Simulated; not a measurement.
## C₂H₈OSi: geometry relaxation (part 1 of 2)

C₂H₈OSi, computed with RKS PBE0-D4/def2-SVP.

The input holds or restrains some coordinates. Forces given for the steps count only the free coordinates. Figures and captions count atoms from 1; the log counts them from 0 in places.

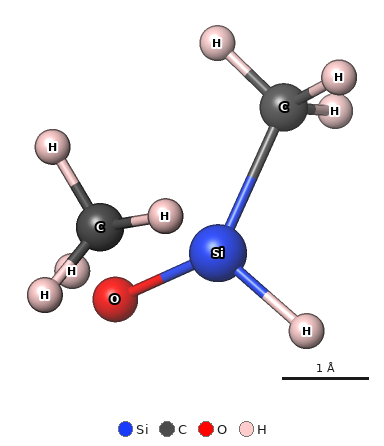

The starting structure (ball-and-stick view, seen at a tilt). Bond lengths as drawn: C–H 1.09 Å, C–Si 1.89 Å, H–Si 1.46 Å and O–Si 1.57 Å.

**Input file**
```yaml
crystal:
  periodic: [false, false, false]
  atoms:
    - {symbol: Si, position_ang: [-0.307100, -0.270100, -0.772900]}
    - {symbol: C, position_ang: [1.052100, 1.132100, 0.067500]}
    - {symbol: O, position_ang: [0.917200, -0.994300, -1.445300]}
    - {symbol: H, position_ang: [1.402500, 0.040400, -0.755200]}
    - {symbol: H, position_ang: [-1.256000, 0.500600, -1.573000]}
    - {symbol: C, position_ang: [-1.207800, -1.063600, 0.691700]}
    - {symbol: H, position_ang: [0.291800, 1.853700, 0.349600]}
    - {symbol: H, position_ang: [1.527600, 0.813700, 0.990600]}
    - {symbol: H, position_ang: [1.758800, 1.711100, -0.528600]}
    - {symbol: H, position_ang: [-1.869200, -0.371900, 1.204200]}
    - {symbol: H, position_ang: [-0.500100, -1.450700, 1.419300]}
    - {symbol: H, position_ang: [-1.809700, -1.901100, 0.352100]}
basis:
  gaussian: {orbitals: def2-SVP}
hamiltonian: {xc: pbe0, dispersion: d4}
relax: {f_tol: 0.04, max_steps: 150, escape_saddle: false, constraints: [{distance: [1, 3]}, {distance: [0, 1]}, {distance: [2, 3]}]}
```

Hardware: 4 threads of Arm Neoverse V1, 23 GiB of memory available, shared host.

Launch command:
```bash
dft run in.yaml --threads 4 --pin off --events-out ev --progress --plain --max-ram 9574MiB
```

**What the program printed**
```
Functional definition: PBE0
  name "PBE0"
  cite "Adamo & Barone, J. Chem. Phys. 110, 6158 (1999) doi:10.1063/1.478522"
  cite "Perdew, Burke & Ernzerhof, Phys. Rev. Lett. 77, 3865 (1996) doi:10.1103/PhysRevLett.77.3865"
  parent pbe
  parameter a = 0.25
  parameter kappa = 0.804
  parameter beta = 0.06672455060314922
  exchange = (1 - a)*pbe_x(kappa = kappa, mu = beta*pi^2/3) + a*exact_x
  correlation = pbe_c(beta = beta)
1079 factors; integrals over basis functions are off by at most 4.3e-4 eV
mean field evaluation 1: about -12104.0062 eV, gradient 6.9e1 eV
mean field evaluation 2: about -12092.0411 eV, gradient 1.0e2 eV
mean field evaluation 4: about -12114.0400 eV, gradient 3.3e0 eV
mean field evaluation 8: about -12114.0717 eV, gradient 5.9e-2 eV
mean field -12114.07174982 eV, -445.1839255933 hartree, gradient 2.6e-5 eV, S^2 0.000000; 0 other end points of the search recorded, 0 dependent functions left out
the calculation of the forces begins
reference -12114.07177698 eV, -445.1839265913 hartree; 21, 21 occupied and 79, 79 virtual orbitals, 1079 factors
relax step   1: F+E_penalty+E_count = -12114.24855154 eV  Δ(F+E_penalty+E_count) = +0.000e0 eV  max|allowed force component| = 1.667e0 eV/Å  Δτ_max = 0.0000 Å  (25 SCF iters, accepted)
  distance C 1 - H 3 held at 1.411178 Å   reaction = -8.1026e-1 eV/Å
  distance Si 0 - C 1 held at 2.125997 Å   reaction = +1.1014e0 eV/Å
  distance O 2 - H 3 held at 1.335050 Å   reaction = +1.2160e0 eV/Å
these checks for a lower state are left out or cut short: starts, cluster_reference, orbital_swaps, neighbouring_geometries, increment
1079 factors; integrals over basis functions are off by at most 5.0e-4 eV
mean field evaluation 16: about -12114.1460 eV, gradient 2.9e0 eV
mean field -12114.17545138 eV, -445.1877365550 hartree, gradient 5.3e-5 eV, S^2 0.000000; 0 other end points of the search recorded, 0 dependent functions left out
[... from here on the field's lines of each further geometry are left out, up to the last ...]
relax step   2: F+E_penalty+E_count = -12114.35215241 eV  Δ(F+E_penalty+E_count) = -1.036e-1 eV  max|allowed force component| = 8.952e-1 eV/Å  Δτ_max = 0.0437 Å  (26 SCF iters, accepted)
relax step   3: F+E_penalty+E_count = -12114.37698412 eV  Δ(F+E_penalty+E_count) = -2.483e-2 eV  max|allowed force component| = 1.330e-1 eV/Å  Δτ_max = 0.0629 Å  (25 SCF iters, accepted)
relax step   4: F+E_penalty+E_count = -12114.38075919 eV  Δ(F+E_penalty+E_count) = -3.775e-3 eV  max|allowed force component| = 1.369e-1 eV/Å  Δτ_max = 0.0462 Å  (25 SCF iters, accepted)
relax step   5: F+E_penalty+E_count = -12114.39021699 eV  Δ(F+E_penalty+E_count) = -9.458e-3 eV  max|allowed force component| = 1.407e-1 eV/Å  Δτ_max = 0.1039 Å  (25 SCF iters, accepted)
relax step   6: F+E_penalty+E_count = -12114.37740162 eV  Δ(F+E_penalty+E_count) = +1.282e-2 eV  max|allowed force component| = 7.281e-1 eV/Å  Δτ_max = 0.1951 Å  (27 SCF iters, rejected (line search))
relax step   7: F+E_penalty+E_count = -12114.39912131 eV  Δ(F+E_penalty+E_count) = -8.904e-3 eV  max|allowed force component| = 7.206e-2 eV/Å  Δτ_max = 0.0975 Å  (25 SCF iters, accepted)
relax step   8: F+E_penalty+E_count = -12114.40531425 eV  Δ(F+E_penalty+E_count) = -6.193e-3 eV  max|allowed force component| = 4.505e-2 eV/Å  Δτ_max = 0.1000 Å  (24 SCF iters, accepted)
relax step   9: F+E_penalty+E_count = -12114.40163860 eV  Δ(F+E_penalty+E_count) = +3.676e-3 eV  max|allowed force component| = 3.953e-1 eV/Å  Δτ_max = 0.1467 Å  (25 SCF iters, rejected (line search))
relax step  10: F+E_penalty+E_count = -12114.40644206 eV  Δ(F+E_penalty+E_count) = -1.128e-3 eV  max|allowed force component| = 9.800e-2 eV/Å  Δτ_max = 0.0733 Å  (24 SCF iters, accepted)
relax step  11: F+E_penalty+E_count = -12114.41017862 eV  Δ(F+E_penalty+E_count) = -3.737e-3 eV  max|allowed force component| = 3.009e-2 eV/Å  Δτ_max = 0.0750 Å  (24 SCF iters, accepted)
relax step  12: F+E_penalty+E_count = -12114.41082137 eV  Δ(F+E_penalty+E_count) = -6.427e-4 eV  max|allowed force component| = 1.172e-1 eV/Å  Δτ_max = 0.0455 Å  (25 SCF iters, accepted)
relax step  13: F+E_penalty+E_count = -12114.41061332 eV  Δ(F+E_penalty+E_count) = +2.080e-4 eV  max|allowed force component| = 1.175e-1 eV/Å  Δτ_max = 0.0331 Å  (24 SCF iters, rejected (line search))
the calculation of the forces begins
reference -12114.23591062 eV, -445.1899583911 hartree; 21, 21 occupied and 79, 79 virtual orbitals, 1080 factors
relax step  14: F+E_penalty+E_count = -12114.41158012 eV  Δ(F+E_penalty+E_count) = -7.587e-4 eV  max|allowed force component| = 2.601e-2 eV/Å  Δτ_max = 0.0165 Å  (25 SCF iters, accepted)
  distance C 1 - H 3 held at 1.411178 Å   reaction = -1.0351e0 eV/Å
  distance Si 0 - C 1 held at 2.125997 Å   reaction = +9.7711e-1 eV/Å
  distance O 2 - H 3 held at 1.335050 Å   reaction = +1.6572e0 eV/Å
1080 factors; integrals over basis functions are off by at most 7.6e-4 eV
mean field evaluation 96: about -12114.2359 eV, gradient 5.7e-4 eV
```

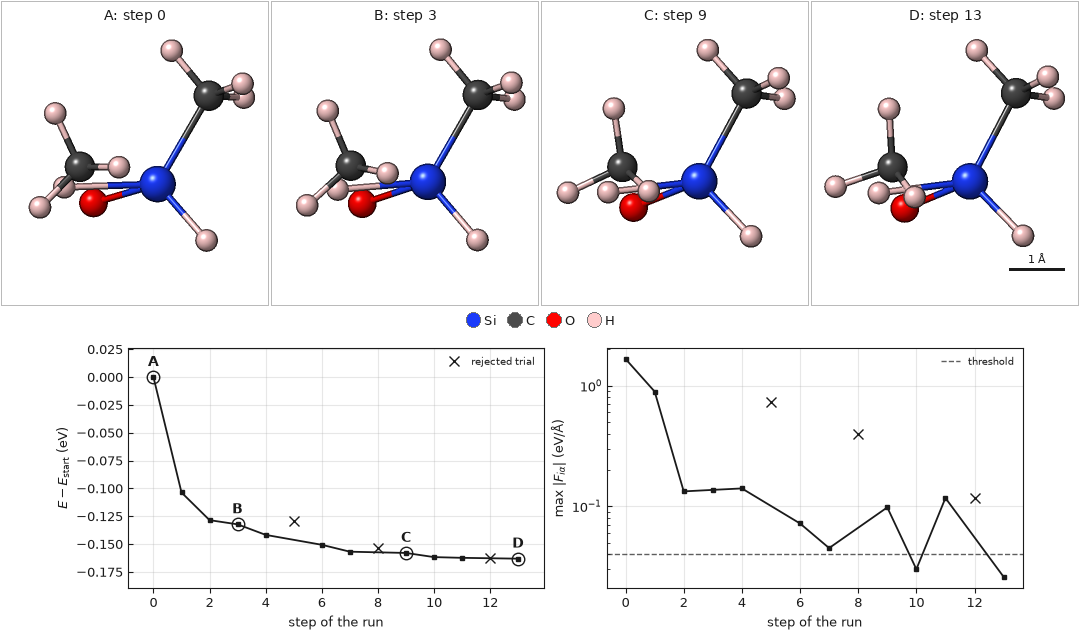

Frames of the restrained relaxation (ball-and-stick view, seen at a tilt) above the curves, on which the letters mark them (the first geometry is step 0 here and step 1 in the log).

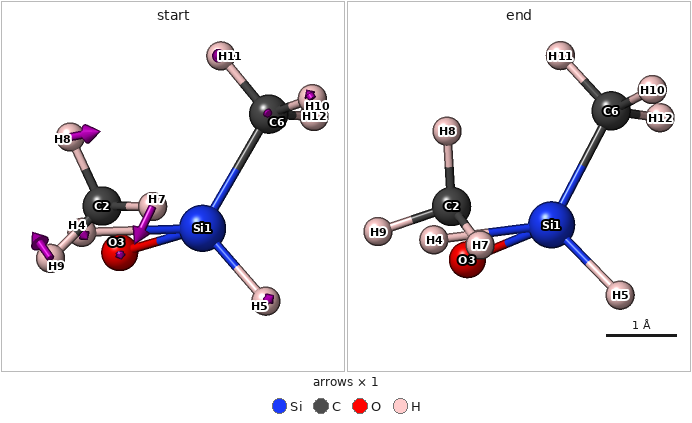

Before (left) and after (right) the restrained relaxation, at one scale (ball-and-stick view, seen at a tilt). The pink arrows give the displacements, at true length. The largest move after the best rigid fit is that of H7, 0.62 Å. Largest moves by element: H 0.62 Å, O 0.12 Å, C 0.10 Å, Si 0.08 Å. Among the contacts that change: Si1–O3 1.573 → 1.622 Å, Si1–C6 1.894 → 1.859 Å, Si1–H5 1.461 → 1.495 Å, Si1–H4 1.738 → 1.714 Å. Among the angles that change: H7–C2–H8 106.3° → 110.7°, H8–C2–H9 109.7° → 105.9°, H4–Si1–C6 122.3° → 125.5°. Over 13 geometry steps the energy falls by 0.163 eV. Largest force component: 1.7 eV/Å at the start, 0.026 eV/Å at the end. The line search rejected the trial steps at points 5, 8, 12 (counted from 0) and went back. (Atoms are counted from 1 in the order of the input.)

```
mean field -12114.23588359 eV, -445.1899573978 hartree, gradient 6.1e-5 eV, S^2 0.000000; 1 other end points of the search recorded, 0 dependent functions left out
the calculation of the forces begins
reference -12114.23591062 eV, -445.1899583911 hartree; 21, 21 occupied and 79, 79 virtual orbitals, 1080 factors
Total energy: -12114.41160715 eV, -445.1964151197 hartree
Atom 0 at    -0.354686    -0.251092    -0.712284 Å, force     0.630393     0.662765     0.371607 eV/Å
Atom 1 at     1.002112     1.180625     0.080905 Å, force    -0.837043     0.105249     0.302198 eV/Å
Atom 2 at     0.882684    -0.906942    -1.529821 Å, force     0.530097     1.308269     0.863201 eV/Å
Atom 3 at     1.307861     0.148702    -0.831826 Å, force    -0.309185    -2.068801    -1.535171 eV/Å
Atom 4 at    -1.382121     0.537594    -1.459653 Å, force     0.001712     0.001910     0.001335 eV/Å
Atom 5 at    -1.149644    -1.143692     0.711086 Å, force    -0.003520    -0.001509     0.000879 eV/Å
Atom 6 at     0.538394     2.158794    -0.122528 Å, force     0.010980    -0.012975     0.002843 eV/Å
Atom 7 at     1.081841     1.005251     1.164132 Å, force    -0.002196     0.006118    -0.020387 eV/Å
Atom 8 at     2.046767     1.289114    -0.288691 Å, force    -0.026014    -0.001591     0.015417 eV/Å
Atom 9 at    -1.772646    -0.464159     1.313818 Å, force     0.002658    -0.000208     0.000835 eV/Å
Atom 10 at    -0.393909    -1.616018     1.355872 Å, force     0.001094     0.000516    -0.002442 eV/Å
Atom 11 at    -1.806551    -1.938276     0.318989 Å, force     0.001024     0.000257    -0.000316 eV/Å
Dipole moment:    -0.212538     0.361574     0.512960 e Å
```

**Trajectory as extended XYZ (Å, eV, eV/Å), 14 frames, from step=1 to step=14**
```
12
Properties=species:S:1:pos:R:3:forces:R:3 step=1 energy=-12114.24855
Si   -0.3071   -0.2701   -0.7729   -0.3633   0.8571   2.0814
C     1.0521    1.1321    0.0675   -0.7019  -0.2616   0.1162
O     0.9172   -0.9943   -1.4453    2.1093   0.0526  -0.2542
H     1.4025    0.0404   -0.7552   -0.9351  -1.7900  -1.3262
H    -1.2560    0.5006   -1.5730   -0.3788   0.3730  -0.3901
C    -1.2078   -1.0636    0.6917    0.5621   0.4818  -0.6137
H     0.2918    1.8537    0.3496   -0.5163   0.4980   0.1242
H     1.5276    0.8137    0.9906    0.2193  -0.1792   0.4276
H     1.7588    1.7111   -0.5286    0.2750   0.1748  -0.3222
H    -1.8692   -0.3719    1.2042   -0.3543   0.4218   0.1664
H    -0.5001   -1.4507    1.4193    0.4054  -0.1900   0.2689
H    -1.8097   -1.9011    0.3521   -0.3215  -0.4383  -0.2785
12
Properties=species:S:1:pos:R:3:forces:R:3 step=2 energy=-12114.35215
Si   -0.3040   -0.2811   -0.7582   -0.1975   0.8297   1.2292
C     1.0429    1.1340    0.0803   -0.7572   0.0859   0.2377
O     0.9297   -1.0149   -1.4497    1.2872   0.6369   0.2390
H     1.3588    0.0410   -0.7546   -0.4073  -1.7898  -1.3282
H    -1.2573    0.5160   -1.5719   -0.0849   0.0973  -0.1334
C    -1.1960   -1.0644    0.6921    0.2128   0.1686  -0.2491
H     0.2869    1.8899    0.3471   -0.1053   0.0775  -0.0309
H     1.5225    0.8172    1.0146    0.0576  -0.0537   0.0719
H     1.7624    1.6832   -0.5469    0.0847   0.0111  -0.0623
H    -1.8618   -0.3548    1.1999   -0.0800   0.0898   0.0284
H    -0.4763   -1.4642    1.4174    0.0747  -0.0515   0.0515
H    -1.8078   -1.9022    0.3300   -0.0850  -0.1017  -0.0540
12
Properties=species:S:1:pos:R:3:forces:R:3 step=3 energy=-12114.37698
Si   -0.3088   -0.2813   -0.7343    0.4290   0.6407   0.3930
C     1.0406    1.1444    0.0819   -0.8248   0.1567   0.3263
O     0.9404   -1.0148   -1.4546    0.5296   1.1682   0.7584
H     1.3415    0.0519   -0.7591   -0.1952  -1.8749  -1.4312
H    -1.2629    0.5244   -1.5590    0.0171  -0.0241   0.0034
C    -1.1921   -1.0751    0.6953    0.0202  -0.0016   0.0017
H     0.2926    1.9317    0.3005    0.0757  -0.0513  -0.0452
H     1.4931    0.8293    1.0346   -0.0117   0.0318  -0.0348
H     1.7966    1.6514   -0.5468   -0.0295  -0.0619   0.0294
H    -1.8522   -0.3613    1.2133    0.0105  -0.0219   0.0004
H    -0.4706   -1.4983    1.4111   -0.0342   0.0081  -0.0120
H    -1.8180   -1.9023    0.3172    0.0135   0.0300   0.0107
```
